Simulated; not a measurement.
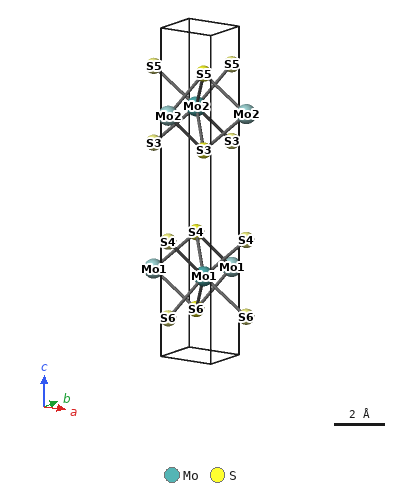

*The structure as given in the input (ball-and-stick view of the cell of the calculation, seen slightly off an axis; neighbours outside the cell are drawn fainter; atoms are numbered from 1 in the order of the input).*

Near neighbours in the crystal (not all of them lie inside the picture): Mo has 6 S at 2.42 Å; S has 3 Mo at 2.42 Å.

# Geometry relaxation, with input and output: MoS2 (part 1 of 3)

The run: geometry relaxation of MoS2 (P6₃/mmc, 6 atoms in the cell). Method and program: DFT, PBE, plane waves, PAW, no spin polarisation.

The structure derives from a Materials Project entry. Figures and captions count atoms from 1; the log counts them from 0 in places.

Input file:
```yaml
crystal:
  lattice:
    - [3.19223791, 0.0, 0.0]
    - [-1.59611896, 2.76455913, 0.0]
    - [0.0, 0.0, 13.378294]
  atoms:
    - { symbol: Mo, position: [0.66666667, 0.33333333, 0.25] }
    - { symbol: Mo, position: [0.33333333, 0.66666667, 0.75] }
    - { symbol: S, position: [0.66666667, 0.33333333, 0.633082] }
    - { symbol: S, position: [0.33333333, 0.66666667, 0.366918] }
    - { symbol: S, position: [0.66666667, 0.33333333, 0.866918] }
    - { symbol: S, position: [0.33333333, 0.66666667, 0.133082] }
basis:
  ecutwfc: 420
kpoints:
  mp_grid: { grid: [12, 12, 2] }
hamiltonian:
  xc: pbe
scf:
  occupations: { method: gaussian, width: 0.02 }
output:
  forces: true
  stress: true
  eigenvalues: true
  write_density: true
  write_potential: true
  elf: true
  volumetric_format: npy
relax:
  adjacent_minimum: "off"
  f_tol: 0.005
  max_steps: 80
  cell: { stress_tol: 0.05 }
```

Machine: 4 threads of Intel Xeon (Granite Rapids), 192 GiB of memory available, shared host.

Launch command:
```bash
dft run input.yaml --threads 4 --pin off --max-ram 8192MiB --backend cpu --events-out ev --progress --plain --runs-dir out
```

Output:
```
Engine: dft, x86_64-unknown-linux-gnu
Pseudopotentials: kind: paw
Pseudopotential: Mo, paw, valence charge 14, recommended cutoff 420 eV (normal), Mo.paw
Pseudopotential: S, paw, valence charge 6, recommended cutoff 420 eV (normal), S.paw
Functional definition: PBE
  parameter kappa = 0.804
  parameter beta = 0.06672455060314922
  exchange = pbe_x(kappa = kappa, mu = beta*pi^2/3)
  correlation = pbe_c(beta = beta)
Crystal: 6 atoms, lattice volume = 118.065 Å³
Basis set: ecut = 420 eV, 2325 PW (Γ), exchange–correlation on 48×48×180 points (8 copies of the dense FFT grid, shifted against one another)
Bands: 32, of which v1, the nominal top of the filled ones, is band 26 counted from 1 (25 counted from 0)
Symmetry: 24 space group operations
Space group: P63/mmc (ITA 194), of the structure as read, at distance tolerance 4.9e-5 Å
k-points: 38 of 288
Non-local potential: Mo, projectors of the file, l = 0: 3, l = 1: 2, l = 2: 2, l = 3: 1
Non-local potential: S, projectors of the file, l = 0: 2, l = 1: 2, l = 2: 2
PAW form: soft (Blöchl's): semilocal exchange-correlation on the pseudo side does not see the compensation charge
PAW one-centre angular grid: Mo, 590 points (default); XC on 64 Gauss nodes
PAW one-centre angular grid: S, 110 points (default); XC on 64 Gauss nodes
Initial density: superposition of atomic densities (neutral atoms: chi_scale 0, normalization atom), corrected by the library's trained network
Initial wavefunctions: pseudopotential atomic-orbital guess
Functional: x = pbe(κ = 0.804, μ = 0.2195149727645171), c = pbe(β = 0.06672455060314922)
SCF iter   1: F=—  HF=-13525.611763 eV  |F-HF|=—  |Δ(HF+E_count)|=         —  Δρ=5.17e-3  dr2=1.20e-2  ethr=1.77e-3  ⟨swp⟩=7.1  Hψ=5400  notcnv=0
preconditioner: auto → Resta (q_TF=auto, 2.380 Å⁻¹)  ε∞=8.2  [insulator: Δε(μ)=1.192 eV  Ē_g=7.629 eV  σ=0.020 eV  W_gap=1.00  n_scr=28 (ndim 8)  ℏωp=20.5 eV  f_vac=0.086  D(μ)=0.00/eV (n_scr^D=0)  ε∞_Penn≈8.2]
SCF iter   2: F=—  HF=-13525.620939 eV  |F-HF|=—  |Δ(HF+E_count)|=   9.18e-3  Δρ=2.95e-3  dr2=2.87e-3  ethr=2.30e-5  ⟨swp⟩=2.1  Hψ=2395  notcnv=0  defer=61
SCF iter   3: F=—  HF=-13525.625713 eV  |F-HF|=—  |Δ(HF+E_count)|=   4.77e-3  Δρ=1.10e-3  dr2=1.42e-3  ethr=5.52e-6  ⟨swp⟩=2.0  Hψ=1850  notcnv=0  defer=61
SCF iter   4: F=—  HF=-13525.626283 eV  |F-HF|=—  |Δ(HF+E_count)|=   5.69e-4  Δρ=1.43e-4  dr2=3.30e-5  ethr=2.73e-6  ⟨swp⟩=2.0  Hψ=1754  notcnv=0  defer=61
SCF iter   5: F=—  HF=-13525.626366 eV  |F-HF|=—  |Δ(HF+E_count)|=   8.29e-5  Δρ=5.18e-5  dr2=1.17e-5  ethr=6.35e-8  ⟨swp⟩=2.0  Hψ=1824  notcnv=0  defer=61
SCF iter   6: F=—  HF=-13525.626367 eV  |F-HF|=—  |Δ(HF+E_count)|=   7.98e-7  Δρ=2.80e-5  dr2=2.71e-6  ethr=2.25e-8  ⟨swp⟩=2.1  Hψ=1558  notcnv=0  defer=61
SCF iter   7: F=-13525.626367 eV  HF=-13525.626367 eV  |F-HF|=1.34e-8  |Δ(HF+E_count)|=   4.77e-7  Δρ=4.21e-6  dr2=1.81e-8  ethr=1.92e-10  ⟨swp⟩=11.3  Hψ=9285  notcnv=0
SCF 1 converged in 7 iterations: F = -13525.626367 eV  dr2 = 1.81e-8
  greatest PAW one-centre occupation: 0.998 electrons in one spin orbital (limit 2), on the Mo atom at site 1 (counted from 0), in its partial waves of l = 0
relax step   1: F+E_penalty+E_count = -13525.62636700 eV  Δ(F+E_penalty+E_count) = +0.000e0 eV  max|allowed force component| = 9.256e-2 eV/Å  Δτ_max = 0.0000 Å  P = -0.537 GPa  Ω = 118.065 Å³  (7 SCF iters, dr2 threshold 1.00e-7 eV, accepted)
Crystal: 6 atoms, lattice volume = 119.184 Å³
Basis set: ecut = 420 eV, 2373 PW (Γ), exchange–correlation on 48×48×180 points (8 copies of the dense FFT grid, shifted against one another)
Initial density: handed on by an earlier stage of this run
Initial wavefunctions: those handed on with the density
iter 1 solved again at ethr=1.33e-5 eV; its pass at ethr=3.10e-3 eV (dr2=6.93e-3 eV) is discarded
SCF iter   1: F=—  HF=-13525.633338 eV  |F-HF|=—  |Δ(HF+E_count)|=         —  Δρ=2.33e-3  dr2=7.92e-3  ethr=1.33e-5  ⟨swp⟩=2.0  Hψ=7493  notcnv=0
preconditioner: auto → Resta (q_TF=auto, 2.376 Å⁻¹)  ε∞=8.1  [insulator: Δε(μ)=1.262 eV  Ē_g=7.666 eV  σ=0.020 eV  W_gap=1.00  n_scr=28 (ndim 8)  ℏωp=20.4 eV  f_vac=0.108  D(μ)=0.00/eV (n_scr^D=0)  ε∞_Penn≈8.1]
SCF iter   2: F=—  HF=-13525.632308 eV  |F-HF|=—  |Δ(HF+E_count)|=   1.03e-3  Δρ=1.12e-3  dr2=1.30e-3  ethr=1.33e-5  ⟨swp⟩=2.1  Hψ=1769  notcnv=0
SCF iter   3: F=—  HF=-13525.632196 eV  |F-HF|=—  |Δ(HF+E_count)|=   1.13e-4  Δρ=6.27e-4  dr2=3.73e-4  ethr=2.49e-6  ⟨swp⟩=2.2  Hψ=1519  notcnv=0
SCF iter   4: F=—  HF=-13525.632179 eV  |F-HF|=—  |Δ(HF+E_count)|=   1.71e-5  Δρ=1.10e-4  dr2=2.11e-5  ethr=7.17e-7  ⟨swp⟩=2.1  Hψ=1820  notcnv=0
SCF iter   5: F=—  HF=-13525.632192 eV  |F-HF|=—  |Δ(HF+E_count)|=   1.36e-5  Δρ=5.44e-5  dr2=1.02e-5  ethr=4.05e-8  ⟨swp⟩=2.1  Hψ=1792  notcnv=0
SCF iter   6: F=-13525.632194 eV  HF=-13525.632193 eV  |F-HF|=3.13e-7  |Δ(HF+E_count)|=   1.10e-6  Δρ=1.20e-5  dr2=2.27e-7  ethr=1.15e-9  ⟨swp⟩=8.1  Hψ=8941  notcnv=0
SCF 2 converged in 6 iterations: F = -13525.632194 eV  dr2 = 2.27e-7
relax step   2: F+E_penalty+E_count = -13525.63219370 eV  Δ(F+E_penalty+E_count) = -5.827e-3 eV  max|allowed force component| = 2.346e-2 eV/Å  Δτ_max = 0.0261 Å  P = +0.372 GPa  Ω = 119.184 Å³  energy of the carried Pulay correction = -1.114e-4 eV  (6 SCF iters, dr2 threshold 6.00e-7 eV, accepted)
Crystal: 6 atoms, lattice volume = 121.956 Å³
Basis set: ecut = 420 eV, 2387 PW (Γ), exchange–correlation on 48×48×180 points (8 copies of the dense FFT grid, shifted against one another)
iter 1 solved again at ethr=2.00e-5 eV; its pass at ethr=3.10e-3 eV (dr2=1.04e-2 eV) is discarded
SCF iter   1: F=—  HF=-13525.637666 eV  |F-HF|=—  |Δ(HF+E_count)|=         —  Δρ=3.19e-3  dr2=1.15e-2  ethr=2.00e-5  ⟨swp⟩=2.1  Hψ=7120  notcnv=0
preconditioner: auto → Resta (q_TF=auto, 2.367 Å⁻¹)  ε∞=7.9  [insulator: Δε(μ)=1.280 eV  Ē_g=7.667 eV  σ=0.020 eV  W_gap=1.00  n_scr=28 (ndim 8)  ℏωp=20.2 eV  f_vac=0.134  D(μ)=0.00/eV (n_scr^D=0)  ε∞_Penn≈7.9]
SCF iter   2: F=—  HF=-13525.635858 eV  |F-HF|=—  |Δ(HF+E_count)|=   1.81e-3  Δρ=1.57e-3  dr2=3.40e-3  ethr=2.00e-5  ⟨swp⟩=2.2  Hψ=1864  notcnv=0
SCF iter   3: F=—  HF=-13525.635515 eV  |F-HF|=—  |Δ(HF+E_count)|=   3.43e-4  Δρ=8.73e-4  dr2=1.01e-3  ethr=6.54e-6  ⟨swp⟩=2.4  Hψ=1628  notcnv=0
SCF iter   4: F=—  HF=-13525.635464 eV  |F-HF|=—  |Δ(HF+E_count)|=   5.09e-5  Δρ=1.72e-4  dr2=1.05e-4  ethr=1.93e-6  ⟨swp⟩=2.4  Hψ=1871  notcnv=0
SCF iter   5: F=—  HF=-13525.635515 eV  |F-HF|=—  |Δ(HF+E_count)|=   5.11e-5  Δρ=5.07e-5  dr2=8.90e-6  ethr=2.02e-7  ⟨swp⟩=2.0  Hψ=1684  notcnv=0
SCF iter   6: F=-13525.635523 eV  HF=-13525.635523 eV  |F-HF|=3.86e-7  |Δ(HF+E_count)|=   7.51e-6  Δρ=1.04e-5  dr2=1.45e-7  ethr=1.15e-9  ⟨swp⟩=8.9  Hψ=9978  notcnv=0
SCF 3 converged in 6 iterations: F = -13525.635523 eV  dr2 = 1.45e-7
relax step   3: F+E_penalty+E_count = -13525.63552322 eV  Δ(F+E_penalty+E_count) = -3.330e-3 eV  max|allowed force component| = 9.866e-2 eV/Å  Δτ_max = 0.0367 Å  P = +0.488 GPa  Ω = 121.956 Å³  energy of the carried Pulay correction = -3.830e-4 eV  (6 SCF iters, dr2 threshold 6.00e-7 eV, accepted)
Crystal: 6 atoms, lattice volume = 124.717 Å³
Basis set: ecut = 420 eV, 2459 PW (Γ), exchange–correlation on 48×48×180 points (8 copies of the dense FFT grid, shifted against one another)
iter 1 solved again at ethr=2.75e-5 eV; its pass at ethr=3.10e-3 eV (dr2=1.43e-2 eV) is discarded
SCF iter   1: F=—  HF=-13525.640710 eV  |F-HF|=—  |Δ(HF+E_count)|=         —  Δρ=3.32e-3  dr2=1.45e-2  ethr=2.75e-5  ⟨swp⟩=2.2  Hψ=7429  notcnv=0
preconditioner: auto → Resta (q_TF=auto, 2.358 Å⁻¹)  ε∞=7.8  [insulator: Δε(μ)=1.389 eV  Ē_g=7.663 eV  σ=0.020 eV  W_gap=1.00  n_scr=28 (ndim 8)  ℏωp=20.0 eV  f_vac=0.155  D(μ)=0.00/eV (n_scr^D=0)  ε∞_Penn≈7.8]
SCF iter   2: F=—  HF=-13525.638774 eV  |F-HF|=—  |Δ(HF+E_count)|=   1.94e-3  Δρ=1.63e-3  dr2=3.45e-3  ethr=2.75e-5  ⟨swp⟩=2.0  Hψ=1760  notcnv=0
SCF iter   3: F=—  HF=-13525.638491 eV  |F-HF|=—  |Δ(HF+E_count)|=   2.84e-4  Δρ=9.15e-4  dr2=1.04e-3  ethr=6.64e-6  ⟨swp⟩=2.2  Hψ=1596  notcnv=0
SCF iter   4: F=—  HF=-13525.638465 eV  |F-HF|=—  |Δ(HF+E_count)|=   2.60e-5  Δρ=1.83e-4  dr2=9.77e-5  ethr=2.00e-6  ⟨swp⟩=2.2  Hψ=1742  notcnv=0
SCF iter   5: F=—  HF=-13525.638523 eV  |F-HF|=—  |Δ(HF+E_count)|=   5.85e-5  Δρ=4.51e-5  dr2=8.72e-6  ethr=1.88e-7  ⟨swp⟩=2.1  Hψ=1723  notcnv=0
SCF iter   6: F=-13525.638530 eV  HF=-13525.638529 eV  |F-HF|=7.35e-8  |Δ(HF+E_count)|=   6.44e-6  Δρ=1.66e-5  dr2=4.66e-7  ethr=1.15e-9  ⟨swp⟩=9.1  Hψ=10030  notcnv=0
SCF 4 converged in 6 iterations: F = -13525.638530 eV  dr2 = 4.66e-7
relax step   4: F+E_penalty+E_count = -13525.63852956 eV  Δ(F+E_penalty+E_count) = -3.006e-3 eV  max|allowed force component| = 3.616e-2 eV/Å  Δτ_max = 0.0334 Å  P = +0.415 GPa  Ω = 124.717 Å³  energy of the carried Pulay correction = -6.475e-4 eV  (6 SCF iters, dr2 threshold 6.00e-7 eV, accepted)
Crystal: 6 atoms, lattice volume = 126.470 Å³
Basis set: ecut = 420 eV, 2461 PW (Γ), exchange–correlation on 48×48×180 points (8 copies of the dense FFT grid, shifted against one another)
iter 1 solved again at ethr=5.05e-6 eV; its pass at ethr=3.10e-3 eV (dr2=2.63e-3 eV) is discarded
SCF iter   1: F=—  HF=-13525.639949 eV  |F-HF|=—  |Δ(HF+E_count)|=         —  Δρ=1.51e-3  dr2=2.70e-3  ethr=5.05e-6  ⟨swp⟩=2.0  Hψ=7274  notcnv=0
preconditioner: auto → Resta (q_TF=auto, 2.353 Å⁻¹)  ε∞=7.7  [insulator: Δε(μ)=1.397 eV  Ē_g=7.657 eV  σ=0.020 eV  W_gap=1.00  n_scr=28 (ndim 8)  ℏωp=19.8 eV  f_vac=0.163  D(μ)=0.00/eV (n_scr^D=0)  ε∞_Penn≈7.7]
SCF iter   2: F=—  HF=-13525.639481 eV  |F-HF|=—  |Δ(HF+E_count)|=   4.68e-4  Δρ=7.51e-4  dr2=9.56e-4  ethr=5.05e-6  ⟨swp⟩=2.8  Hψ=1930  notcnv=0
SCF iter   3: F=—  HF=-13525.639374 eV  |F-HF|=—  |Δ(HF+E_count)|=   1.07e-4  Δρ=3.95e-4  dr2=2.62e-4  ethr=1.84e-6  ⟨swp⟩=2.2  Hψ=1537  notcnv=0
SCF iter   4: F=—  HF=-13525.639333 eV  |F-HF|=—  |Δ(HF+E_count)|=   4.09e-5  Δρ=8.75e-5  dr2=3.52e-5  ethr=5.03e-7  ⟨swp⟩=2.6  Hψ=1934  notcnv=0
SCF iter   5: F=—  HF=-13525.639341 eV  |F-HF|=—  |Δ(HF+E_count)|=   7.89e-6  Δρ=3.24e-5  dr2=3.46e-6  ethr=6.78e-8  ⟨swp⟩=2.0  Hψ=1646  notcnv=0
SCF iter   6: F=-13525.639343 eV  HF=-13525.639343 eV  |F-HF|=1.68e-7  |Δ(HF+E_count)|=   2.09e-6  Δρ=6.28e-6  dr2=7.28e-8  ethr=9.24e-10  ⟨swp⟩=8.3  Hψ=9266  notcnv=0
SCF 5 converged in 6 iterations: F = -13525.639343 eV  dr2 = 7.28e-8
relax step   5: F+E_penalty+E_count = -13525.63934287 eV  Δ(F+E_penalty+E_count) = -8.133e-4 eV  max|allowed force component| = 1.097e-2 eV/Å  Δτ_max = 0.0164 Å  P = +0.065 GPa  Ω = 126.470 Å³  energy of the carried Pulay correction = -8.123e-4 eV  (6 SCF iters, dr2 threshold 4.80e-7 eV, accepted)
Crystal: 6 atoms, lattice volume = 127.222 Å³
Basis set: ecut = 420 eV, 2497 PW (Γ), exchange–correlation on 48×48×180 points (8 copies of the dense FFT grid, shifted against one another)
iter 1 solved again at ethr=1.53e-6 eV; its pass at ethr=3.10e-3 eV (dr2=7.95e-4 eV) is discarded
SCF iter   1: F=—  HF=-13525.639484 eV  |F-HF|=—  |Δ(HF+E_count)|=         —  Δρ=7.58e-4  dr2=6.97e-4  ethr=1.53e-6  ⟨swp⟩=3.0  Hψ=6841  notcnv=0
preconditioner: auto → Resta (q_TF=auto, 2.350 Å⁻¹)  ε∞=7.7  [insulator: Δε(μ)=1.405 eV  Ē_g=7.657 eV  σ=0.020 eV  W_gap=1.00  n_scr=28 (ndim 8)  ℏωp=19.8 eV  f_vac=0.169  D(μ)=0.00/eV (n_scr^D=0)  ε∞_Penn≈7.7]
SCF iter   2: F=—  HF=-13525.639376 eV  |F-HF|=—  |Δ(HF+E_count)|=   1.08e-4  Δρ=3.74e-4  dr2=2.11e-4  ethr=1.34e-6  ⟨swp⟩=2.6  Hψ=1801  notcnv=0
SCF iter   3: F=—  HF=-13525.639356 eV  |F-HF|=—  |Δ(HF+E_count)|=   1.96e-5  Δρ=2.10e-4  dr2=6.18e-5  ethr=4.06e-7  ⟨swp⟩=2.4  Hψ=1597  notcnv=0
SCF iter   4: F=—  HF=-13525.639368 eV  |F-HF|=—  |Δ(HF+E_count)|=   1.18e-5  Δρ=3.99e-5  dr2=6.81e-6  ethr=1.19e-7  ⟨swp⟩=2.6  Hψ=1936  notcnv=0
SCF iter   5: F=—  HF=-13525.639367 eV  |F-HF|=—  |Δ(HF+E_count)|=   9.12e-7  Δρ=1.43e-5  dr2=7.99e-7  ethr=1.31e-8  ⟨swp⟩=2.0  Hψ=1648  notcnv=0
SCF iter   6: F=-13525.639368 eV  HF=-13525.639368 eV  |F-HF|=3.37e-8  |Δ(HF+E_count)|=   4.10e-7  Δρ=2.79e-6  dr2=1.28e-8  ethr=6.53e-11  ⟨swp⟩=7.6  Hψ=8703  notcnv=0
SCF 6 converged in 6 iterations: F = -13525.639368 eV  dr2 = 1.28e-8
relax step   6: F+E_penalty+E_count = -13525.63936771 eV  Δ(F+E_penalty+E_count) = -2.484e-5 eV  max|allowed force component| = 3.468e-3 eV/Å  Δτ_max = 0.0080 Å  P = +0.009 GPa  Ω = 127.222 Å³  energy of the carried Pulay correction = -8.823e-4 eV  (6 SCF iters, dr2 threshold 3.40e-8 eV, accepted)
Basis set: ecut = 420 eV, 2497 PW (Γ), exchange–correlation on 48×48×200 points (8 copies of the dense FFT grid, shifted against one another)
Initial wavefunctions: pseudopotential atomic-orbital guess (no wavefunctions were taken with the density)
iter 1 solved again at ethr=1.72e-7 eV; its pass at ethr=3.10e-3 eV (dr2=8.94e-5 eV) is discarded
SCF iter   1: F=—  HF=-13525.640248 eV  |F-HF|=—  |Δ(HF+E_count)|=         —  Δρ=1.46e-4  dr2=2.16e-6  ethr=1.72e-7  ⟨swp⟩=4.5  Hψ=9882  notcnv=0
preconditioner: auto → Resta (q_TF=auto, 2.350 Å⁻¹)  ε∞=7.6  [insulator: Δε(μ)=1.405 eV  Ē_g=7.661 eV  σ=0.020 eV  W_gap=1.00  n_scr=28 (ndim 8)  ℏωp=19.8 eV  f_vac=0.165  D(μ)=0.00/eV (n_scr^D=0)  ε∞_Penn≈7.6]
SCF iter   2: F=—  HF=-13525.640763 eV  |F-HF|=—  |Δ(HF+E_count)|=   5.15e-4  Δρ=7.53e-5  dr2=5.75e-7  ethr=4.15e-9  ⟨swp⟩=2.0  Hψ=1928  notcnv=0
SCF iter   3: F=—  HF=-13525.640916 eV  |F-HF|=—  |Δ(HF+E_count)|=   1.53e-4  Δρ=3.64e-6  dr2=1.54e-8  ethr=1.11e-9  ⟨swp⟩=2.2  Hψ=2224  notcnv=0
SCF iter   4: F=—  HF=-13525.640916 eV  |F-HF|=—  |Δ(HF+E_count)|=   9.14e-9  Δρ=1.84e-6  dr2=9.22e-9  ethr=2.96e-11  ⟨swp⟩=3.1  Hψ=2561  notcnv=0
SCF iter   5: F=—  HF=-13525.640916 eV  |F-HF|=—  |Δ(HF+E_count)|=  8.11e-10  Δρ=4.09e-7  dr2=4.47e-10  ethr=1.77e-11  ⟨swp⟩=2.2  Hψ=1466  notcnv=0
SCF iter   6: F=—  HF=-13525.640916 eV  |F-HF|=—  |Δ(HF+E_count)|=  5.17e-10  Δρ=1.42e-7  dr2=7.60e-11  ethr=1.00e-12  ⟨swp⟩=7.0  Hψ=6292  notcnv=0
SCF iter   7: F=-13525.640916 eV  HF=-13525.640916 eV  |F-HF|=1.82e-12  |Δ(HF+E_count)|=  1.18e-10  Δρ=3.90e-8  dr2=6.06e-12  ethr=1.00e-12  ⟨swp⟩=6.2  Hψ=5296  notcnv=0
SCF 7 converged in 7 iterations: F = -13525.640916 eV  dr2 = 6.06e-12
relax step   7: F+E_penalty+E_count = -13525.64091600 eV  Δ(F+E_penalty+E_count) = -1.548e-3 eV  max|allowed force component| = 3.472e-3 eV/Å  Δτ_max = 0.0000 Å  P = +0.023 GPa  Ω = 127.222 Å³  stress off target by 7.24e-2 GPa  SCF on the basis re-selected at this cell (its energy is not comparable with the rows above)  (7 SCF iters)
basis re-selected at this cell: Δ(F+E_penalty+E_count) = -1.548e-3 eV, ΔP = +0.014 GPa vs the last step (what re-selecting the basis moved, of the pressure what is left beyond the Pulay correction that the steps carried, after the strain that the cell walked since its last selection, with what the two solves' SCF thresholds leave and, on support functions, any second-order correction that the steps lacked; it is no measure of the basis error at this ecutwfc). The dense FFT grid was sized anew with the basis: this SCF ran on 24×24×100 points, the steps before it on 24×24×90, so part of this shift can come from that change (see relax.cell in the input reference). This SCF's stress stands 7.24e-2 GPa from its target on what of the cell is left free (relax.cell.stress_tol is 5.00e-2 GPa) and its largest allowed force component is 3.47e-3 eV/Å (relax.f_tol is 5.00e-3 eV/Å): not within both, so this SCF does not close the relaxation
Crystal: 6 atoms, lattice volume = 128.625 Å³
Basis set: ecut = 420 eV, 2545 PW (Γ), exchange–correlation on 48×48×200 points (8 copies of the dense FFT grid, shifted against one another)
iter 1 solved again at ethr=5.08e-6 eV; its pass at ethr=3.10e-3 eV (dr2=2.64e-3 eV) is discarded
SCF iter   1: F=—  HF=-13525.641599 eV  |F-HF|=—  |Δ(HF+E_count)|=         —  Δρ=1.50e-3  dr2=2.81e-3  ethr=5.08e-6  ⟨swp⟩=2.0  Hψ=7348  notcnv=0
preconditioner: auto → Resta (q_TF=auto, 2.346 Å⁻¹)  ε∞=7.6  [insulator: Δε(μ)=1.424 eV  Ē_g=7.654 eV  σ=0.020 eV  W_gap=1.00  n_scr=28 (ndim 8)  ℏωp=19.6 eV  f_vac=0.176  D(μ)=0.00/eV (n_scr^D=0)  ε∞_Penn≈7.6]
SCF iter   2: F=—  HF=-13525.641173 eV  |F-HF|=—  |Δ(HF+E_count)|=   4.26e-4  Δρ=7.38e-4  dr2=8.23e-4  ethr=5.08e-6  ⟨swp⟩=2.2  Hψ=1672  notcnv=0
SCF iter   3: F=—  HF=-13525.641096 eV  |F-HF|=—  |Δ(HF+E_count)|=   7.72e-5  Δρ=4.12e-4  dr2=2.39e-4  ethr=1.58e-6  ⟨swp⟩=2.2  Hψ=1587  notcnv=0
SCF iter   4: F=—  HF=-13525.641078 eV  |F-HF|=—  |Δ(HF+E_count)|=   1.82e-5  Δρ=8.23e-5  dr2=2.60e-5  ethr=4.60e-7  ⟨swp⟩=2.3  Hψ=1803  notcnv=0
SCF iter   5: F=—  HF=-13525.641053 eV  |F-HF|=—  |Δ(HF+E_count)|=   2.42e-5  Δρ=2.75e-5  dr2=3.19e-6  ethr=5.00e-8  ⟨swp⟩=2.1  Hψ=1702  notcnv=0
SCF iter   6: F=—  HF=-13525.641055 eV  |F-HF|=—  |Δ(HF+E_count)|=   1.80e-6  Δρ=5.67e-6  dr2=5.44e-8  ethr=6.13e-9  ⟨swp⟩=2.0  Hψ=1743  notcnv=0
SCF iter   7: F=-13525.641055 eV  HF=-13525.641055 eV  |F-HF|=8.25e-9  |Δ(HF+E_count)|=   1.50e-7  Δρ=1.56e-6  dr2=4.81e-9  ethr=2.52e-11  ⟨swp⟩=10.2  Hψ=8549  notcnv=0
SCF 8 converged in 7 iterations: F = -13525.641055 eV  dr2 = 4.81e-9
relax step   8: F+E_penalty+E_count = -13525.64105530 eV  Δ(F+E_penalty+E_count) = -1.393e-4 eV  max|allowed force component| = 8.854e-3 eV/Å  Δτ_max = 0.0161 Å  P = +0.043 GPa  Ω = 128.625 Å³  energy of the carried Pulay correction = -1.419e-4 eV  (7 SCF iters, dr2 threshold 1.31e-8 eV, accepted)
Crystal: 6 atoms, lattice volume = 129.785 Å³
Basis set: ecut = 420 eV, 2581 PW (Γ), exchange–correlation on 48×48×200 points (8 copies of the dense FFT grid, shifted against one another)
iter 1 solved again at ethr=3.40e-6 eV; its pass at ethr=3.10e-3 eV (dr2=1.77e-3 eV) is discarded
```

Cost: the PBE cell relaxation behind this (6 atoms in its input) took 15 s of wall time on 4 threads of Intel Xeon 6975P-C (Granite Rapids). The machine was shared with other jobs. The program was a development build.
